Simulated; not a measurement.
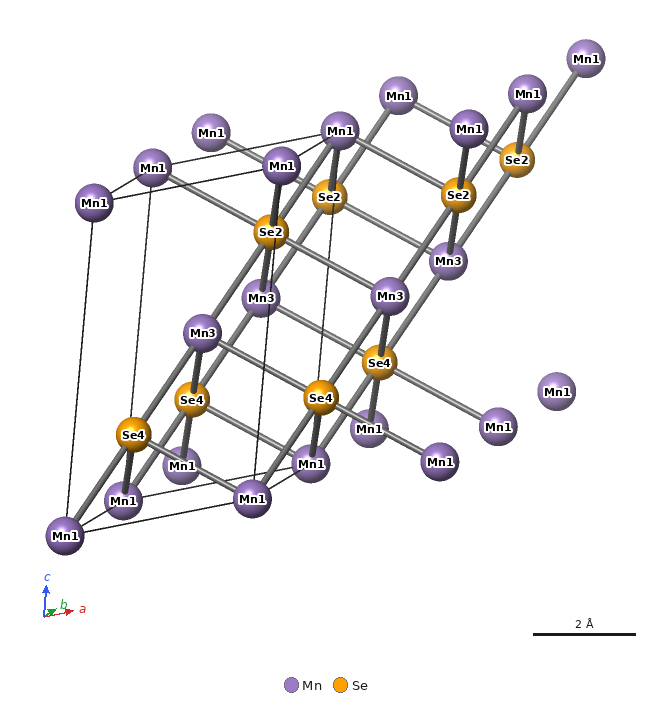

Fig. 1: The input geometry (ball-and-stick view of the reduced cell, repeated 2 × 2 × 1, seen slightly off an axis; atoms are numbered from 1 in the order of the input).

Run report: MnSe, single-point calculation

The run: single-point calculation of MnSe (R-3m, 4 atoms in the cell). Method and program: DFT PBE, scalar-relativistic, plane waves, PAW, spin-polarised.

The structure derives from an entry of the Crystallography Open Database. Figures and captions count atoms from 1; the log counts them from 0 in places.

Input file
```yaml
crystal:
  lattice:
    - [-2.6871598285, -2.6871598285, 5.3900066102]
    - [-5.3900066102, -2.6871598285, 2.6871598285]
    - [-2.6871598285, -5.3900066102, 2.6871598285]
  atoms:
    - { symbol: Mn, position: [0.0, 0.0, 0.0], spin: 4.58 }
    - { symbol: Se, position: [1.2500010397, -0.7499989603, -0.7499989603] }
    - { symbol: Mn, position: [0.5, 0.5, 0.5], spin: -4.58 }
    - { symbol: Se, position: [1.7499989603, -0.2500010397, -0.2500010397] }
basis:
  ecutwfc: 420
  ecutrho_ratio: 4
kpoints:
  mp_grid: { grid: [10, 10, 10] }
hamiltonian:
  xc: pbe
scf:
  occupations: { method: fermi_dirac, width: 0.05 }
  lower_state_search: "off"
output:
  forces: true
  stress: true
  eigenvalues: true
  populations: true
  eigenstates:
    nscf_kmesh: { grid: [8, 8, 8] }
    top_band: c60
    exchange_couplings: { magnetic: [{ species: Mn }] }
magnetization:
  spin_polarized: true
checkpoint:
  read: start.run
  write: ck
  compress: false
  write_wavefunctions: false
  write_every: 100000
```

Machine: 2 threads of Intel Xeon (Granite Rapids), 64 GiB of memory available, shared host.

Launch command:
```bash
dft run input.yaml --threads 2 --pin off --max-ram 5120MiB --backend cpu --events-out ev --progress --plain --runs-dir out
```

Log
```
Warning: checkpoint.read: spin seed differs: saved 17b57fc12a6a…, current 72d0f11339eb…; the loaded state replaces the seed-built initial guess (but the starting_ns of a DFT+U solve that opens without the state's occupation matrices), so the run may converge into the producing seed's basin, or, where the symmetry group that follows from this deck's starting moments and starting_ns does not hold the saved magnetisation, lose that magnetisation at its first build. Where atoms have moved since the state was saved, this difference can also decide whether moments are moved with them. A self-consistent run of this deck without the state starts from its starting moments and, under a DFT+U term, its starting_ns
basis.fft_grid_basis auto: the FFT boxes are laid along the combinations [[1, 0, -1], [0, 1, -1], [0, 0, 1]] of the cell's own vectors, 3.822, 3.822 and 6.595 Å long. The dense box has 27×27×45 points. Along the cell's own vectors, as sized, it would have 45×45×45, 2.78 times as many. Of the 12 symmetry operations that the crystal satisfies within crystal.symmetry.tolerance (time reversal apart; of a slab, those that keep its plane) the dense box along the cell's own vectors carries 12, and the one as laid loses 8 of those. basis.fft_grid_basis: typed keeps the cell's own vectors: state it where this run's energies or levels are differenced outside the engine with another run's, or held beside a run that keeps those vectors.
Engine: dft, x86_64-unknown-linux-gnu
Pseudopotentials: kind: paw
Pseudopotential: Mn, paw, valence charge 15, recommended cutoff 420 eV (normal), Mn.paw
Pseudopotential: Se, paw, valence charge 16, recommended cutoff 420 eV (normal), Se.paw
Functional definition: PBE
  parameter kappa = 0.804
  parameter beta = 0.06672455060314922
  exchange = pbe_x(kappa = kappa, mu = beta*pi^2/3)
  correlation = pbe_c(beta = beta)
Crystal: 4 atoms, lattice volume = 78.638 Å³
Basis set: ecut = 420 eV, 1527 PW (Γ), FFT grids on a1−a3, a2−a3, a3, exchange–correlation on 54×54×90 points (8 copies of the dense FFT grid, shifted against one another)
Bands: 43, of which v1, the nominal top of the filled ones, is band 31 counted from 1 (30 counted from 0)
Symmetry: 12 space group operations
Space group: R-3m (ITA 166), of the structure as read, at distance tolerance 4.3e-5 Å
Magnetic group: BNS 166.102 (UNI 1332), of the structure as read, at distance tolerance 4.3e-5 Å
k-points: 116 of 1000
Non-local potential: Mn, projectors of the file, l = 0: 3, l = 1: 2, l = 2: 3, l = 3: 1
Non-local potential: Se, projectors of the file, l = 0: 2, l = 1: 2, l = 2: 3, l = 3: 1
PAW form: soft (Blöchl's): semilocal exchange-correlation on the pseudo side does not see the compensation charge
PAW one-centre angular grid: Mn, 590 points (default); XC on 64 Gauss nodes
PAW one-centre angular grid: Se, 590 points (default); XC on 64 Gauss nodes
Initial density: read from a saved state, or passed on in memory by an earlier SCF of this step, an earlier step, the calling program or the single point that the run made first
Stability of the state it starts from, as read at its close in the collinear treatment: not read negative (Ritz values of 1 − χ₀K, real part plus size of imaginary part, from 0.96 to 1.0, by its mixing steps under the symmetry group of the SCF that read it); its run was given moments
Starting moments: Σ|m| = 9.16 μB on 2 of 4 sites; this step starts from the density that it was given
Initial wavefunctions: pseudopotential atomic-orbital guess
Functional: x = pbe(κ = 0.804, μ = 0.2195149727645171), c = pbe(β = 0.06672455060314922)
the translation (0.5, 0.5, 0.5) carries every atom to within crystal.symmetry.tolerance of an atom of its element with the starting moment reversed, but both spin channels are solved: the run starts from a saved state that isn't shown to keep it, or this solve from the single point that its walk made first
iter 1 solved again at ethr=2.53e-8 eV; its pass at ethr=3.10e-3 eV (dr2=1.57e-5 eV) is discarded
SCF iter   1: F=—  HF=-18737.356936 eV  |F-HF|=—  |Δ(HF+E_count)|=         —  Δρ=1.77e-6 (↑1.77e-6 ↓1.75e-6)  dr2=2.68e-9  dr2_m=1.65e-9  M=-0.000 μB ∫|m|=8.851 μB  β_m=0.30  ethr=2.53e-8  ⟨swp⟩=3.0  Hψ=63103  notcnv=0
preconditioner: auto → Resta (q_TF=auto, 2.622 Å⁻¹)  ε∞=6.6  [insulator: Δε(μ)=0.597 eV  Ē_g=9.011 eV  σ=0.050 eV  W_gap=0.99  n_scr=28 (ndim 8)  ℏωp=21.4 eV  f_vac=0.000  D(μ)=0.00/eV (n_scr^D=0)  ε∞_Penn≈6.6]
spin=Collinear: Resta preconditioning applied to the charge; magnetization (m = ρ↑ − ρ↓) channel mixes plain (no charge-response kernel on spin).
SCF iter   2: F=-18737.356936 eV  HF=-18737.356936 eV  |F-HF|=1.89e-10  |Δ(HF+E_count)|=   2.34e-9  Δρ=1.29e-6 (↑1.29e-6 ↓1.29e-6)  dr2=6.67e-10  dr2_m=1.03e-9  M=-0.000 μB ∫|m|=8.851 μB  ethr=4.33e-12  ⟨swp⟩=6.2  Hψ=37709  notcnv=0
SCF 1 converged in 2 iterations: F = -18737.356936 eV  dr2 = 6.67e-10
  greatest PAW one-centre occupation: 1.003 electrons in one spin orbital (limit 2), on the Mn atom at site 2 (counted from 0), in its partial waves of l = 1
NSCF: frozen V_eff on 65 k-points
Exchange couplings: 0 of 2 parts done
Exchange couplings: 1 of 2 parts done
Exchange couplings: 0 of 6 parts done
Exchange couplings: 1 of 6 parts done
Exchange couplings: 2 of 6 parts done
Exchange couplings: 3 of 6 parts done
Exchange couplings: 4 of 6 parts done
Exchange couplings: 5 of 6 parts done
SCF converged after 2 iterations
Magnetization: -0.0000 μB (31.0000 up, 31.0000 down)
Absolute magnetization: 8.8571 μB (∫|ρ↑−ρ↓|, with the PAW one-centre terms)
Spin contamination: 4.6531 ħ² per cell (⟨S²⟩ above its minimum at these occupations)
Per-site moments (μB) at R_I (Å): [(4.163734061534929, 1.1133043279443506), (1.8426383191629545e-6, 1.1133043279443506), (-4.163753184325783, 1.1133135342198395), (1.8426383185221143e-6, 1.1133043279443509)]
Free energy (F): -18737.356936 eV
Harris-Foulkes:  -18737.356936 eV  (|F-HF|=1.89e-10)
Internal energy: -18737.356889 eV  (E = F + TS)
E sigma→0 (E₀):  -18737.356912 eV
Entropy (-TS):   -0.000047 eV (-0.012 meV/atom)
Fermi energy:    11.481671 eV
--- Per-component energies (eV) ---
  E_band       = -1271.633661
  E_kinetic    = 838.214598
  E_local      = -8724.715448  (includes V_loc(G=0)·N_el)
  E_nonlocal   = -685.729965
  E_hartree    = 3982.057001
  E_xc         = -430.767987
  E_vxc        = -480.649028  (∫ρ·V_xc dr)
  E_paw        = -6437.961411  (= ΣΔE_a)
  E_vpaw       = -182.866957  (= ΣTr[D̂ρ^β])
  E_aug_tail   = -0.001117  (compensation charges beyond the density's cutoff)
  E_ewald      = -7278.452559
  E_smearing   = -0.000047  (= −TS)
  E_closure    = 0.000000  (closes the sum)
  Σ components = -18737.356936   (vs F -18737.356936, Δ=0.00e0)
--- Forces (eV/Å), atoms counted from 1 ---
  atom   1  Mn    -0.00000000     0.00000000     0.00000000
  atom   2  Se     0.00009129     0.00009129    -0.00009129
  atom   3  Mn    -0.00000000    -0.00000000     0.00000000
  atom   4  Se    -0.00009129    -0.00009129     0.00009129
  max |Σ_I F_I| component: 0.00e0 eV/Å
--- Stress (GPa, compression-positive) ---
       -0.002335       0.000154      -0.000154
        0.000154      -0.002335      -0.000154
       -0.000154      -0.000154      -0.002335
  P = ⅓ Tr σ = -0.0023 GPa (-0.023 kbar)
--- Band table (eV; the first three rows and the last of 232) ---
  k-point 0 ↑: bands = ["-70.3305", "-65.7750", "-39.0898", "-39.0898", "-39.0897", "-36.4177", "-36.4177", "-36.4175", "-36.4175", "-36.4125", "-36.4125", "-36.4120", "-36.4120", "-36.4101", "-36.4099", "-34.6247", "-34.6247", "-34.6103", "-3.0252", "-1.8163", "4.9165", "7.2847", "7.2847", "8.3844", "8.3844", "8.5555", "9.9573", "9.9573", "10.1249", "10.1249", "10.1697", "12.2691", "12.2691", "12.3597", "13.2367", "13.7942", "13.7942", "14.2777", "16.9055", "16.9055", "20.2662", "20.3909", "20.3909"]
  k-point 1 ↑: bands = ["-70.3304", "-65.7750", "-39.0901", "-39.0899", "-39.0897", "-36.4179", "-36.4178", "-36.4174", "-36.4173", "-36.4125", "-36.4125", "-36.4120", "-36.4120", "-36.4100", "-36.4098", "-34.6253", "-34.6249", "-34.6101", "-2.9417", "-1.7931", "5.0485", "7.2022", "7.3045", "8.2684", "8.3292", "8.5289", "9.1687", "9.7158", "9.7954", "10.1946", "10.5978", "12.2563", "12.3672", "12.3814", "13.2131", "13.6202", "14.0041", "15.0008", "16.7824", "17.3287", "19.4725", "20.2580", "20.3321"]
  k-point 2 ↑: bands = ["-70.3304", "-65.7750", "-39.0909", "-39.0901", "-39.0896", "-36.4179", "-36.4178", "-36.4174", "-36.4171", "-36.4125", "-36.4124", "-36.4120", "-36.4120", "-36.4099", "-36.4098", "-34.6268", "-34.6252", "-34.6098", "-2.7072", "-1.7322", "5.4148", "6.9625", "7.3460", "7.5291", "8.2155", "8.4287", "8.6267", "9.1580", "9.4871", "10.2886", "10.5966", "12.1568", "12.4184", "12.6071", "12.9778", "13.3129", "15.1950", "15.5025", "17.3691", "18.3137", "18.5737", "18.8149", "19.9821"]
  k-point 115 ↓: bands = ["-70.3305", "-65.7751", "-39.0898", "-39.0898", "-39.0897", "-36.4182", "-36.4182", "-36.4170", "-36.4170", "-36.4123", "-36.4123", "-36.4122", "-36.4122", "-36.4100", "-36.4099", "-34.6248", "-34.6248", "-34.6103", "-2.5205", "-2.4788", "6.5714", "7.1330", "7.4531", "7.4531", "8.3991", "8.3991", "8.8583", "8.9586", "8.9586", "11.2482", "11.2482", "12.2056", "12.2056", "12.2301", "13.3336", "13.3336", "15.0649", "15.3780", "18.4845", "18.6317", "18.6317", "18.9153", "18.9153"]
--- Löwdin populations: 4 sites ---
  site symbol       q [e]    m [muB]
     0     Mn     14.0414     4.3777
     1     Se     16.8303     0.0000
     2     Mn     14.0414    -4.3777
     3     Se     16.8303     0.0000
  spilling = 0.004141 (of n_electrons = 62.000000)
```

File populations.tsv
```
# site	symbol	l	j	q_up	q_dn
# orbitals = lowdin
# n_electrons = 62.000000
# spilling = 0.004141
0	Mn	0_3S	-	0.999790	0.999855
0	Mn	0_4S	-	0.282918	0.256089
0	Mn	1_3P	-	2.999323	2.999125
0	Mn	2_3D	-	4.927486	0.576792
1	Se	0_4S	-	0.932340	0.932339
1	Se	1_4P	-	2.482874	2.482870
1	Se	2_3D	-	4.999921	4.999921
2	Mn	0_3S	-	0.999855	0.999790
2	Mn	0_4S	-	0.256092	0.282917
2	Mn	1_3P	-	2.999125	2.999323
2	Mn	2_3D	-	0.576783	4.927492
3	Se	0_4S	-	0.932340	0.932339
3	Se	1_4P	-	2.482874	2.482870
3	Se	2_3D	-	4.999921	4.999921
```

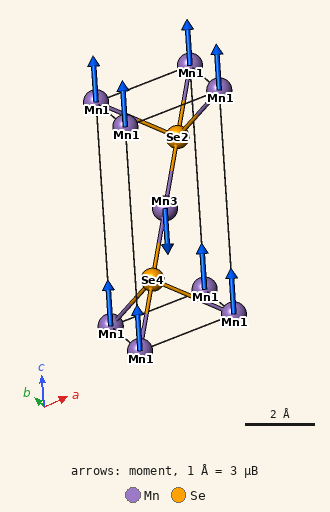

Fig. 2: Magnetic moments of the sites as blue arrows (ball-and-stick view of the reduced cell, seen slightly off an axis; atoms are numbered from 1 in the order of the input); small moments hardly show. The run is collinear, so the axis drawn is arbitrary. Site moments: Mn3 (−4.16 μB); Mn1 (4.16 μB). They are counted near the atoms and needn't add up to the moment of the cell.

Key numbers

| quantity | value |
| --- | --- |
| outcome | converged |
| space group (tolerance 0.01 Å) | R-3m (166) |
| electrons treated | 62 |
| free energy | −18737.3569 eV |
| Fermi energy | 11.482 eV |
| gap on the k-point mesh | 0.60 eV |
| net moment of the cell | 0.00 μB |
| integrated absolute moment | 8.86 μB |
| pressure | 0.00 GPa |
| largest force (length of the vector) | under 0.001 eV/Å |
| wall time | 5.4 min (CPU time 10 min) |
| peak memory | 2.4 GiB |

The program warns: the state was not tested for a lower one. Semilocal DFT without U tends to delocalise the d electrons of such compounds and to underestimate the gap.
